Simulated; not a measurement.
# ZrSnTe(001) seen layer by layer

A slab of ZrSnTe (space group P4/nmm) with (001) faces, 10 atomic planes thick (a = 4.097 Å in the plane). Dots are coloured by the share of each state in the outer layers of the two faces and the vacuum beyond; lines join the levels by number. Computed with LDA (a plane-wave cutoff of 420 eV and 10 × 10 × 1 k-points). Zero is the Fermi level.

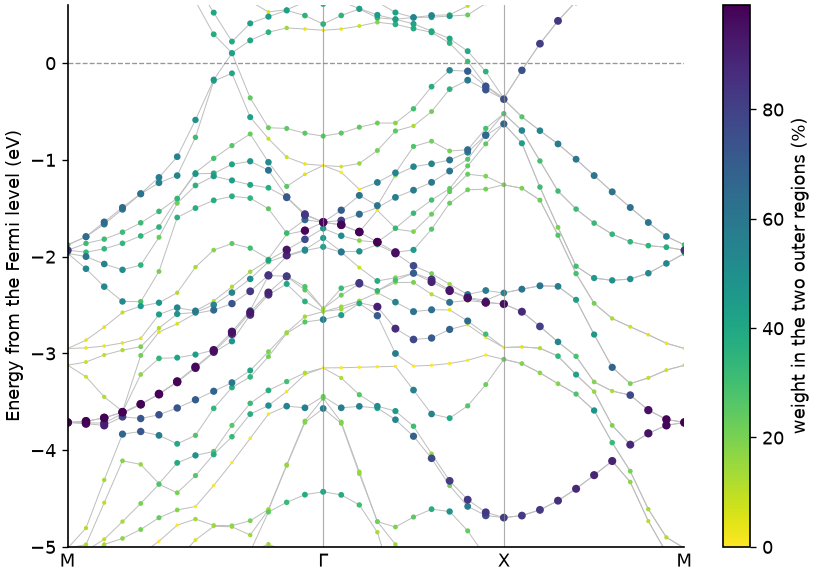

Some levels have almost nothing in the middle of the slab. At the labelled points these stand out:

| point | energy (eV) | weight in the two outer regions (%) | weight in the middle region (%) |
| --- | --- | --- | --- |
| M | −3.71 | 99 | 0 |
| Γ | −1.65 | 97 | 0 |
| X | −2.49 | 96 | 0 |

A surface state looks like this in a slab calculation. For comparison, half of all levels shown have more than 35 % of their weight in the outer regions and more than 20 % in the middle one. In a film of 10 planes other surface states can reach the middle too and so miss this list.

Whether ZrSnTe takes this crystal structure at room conditions isn't tested here. The run has no spin–orbit coupling, which matters for Te and Sn.

Cost of the run (SCF, states at listed k-points and DOS, LDA, ZrSnTe, 12 atoms, k-mesh 10×10×1, cutoff 420 eV): 44 s of wall time on 4 threads of Intel Xeon Platinum 8375C at 2.90GHz (Ice Lake), shared host.
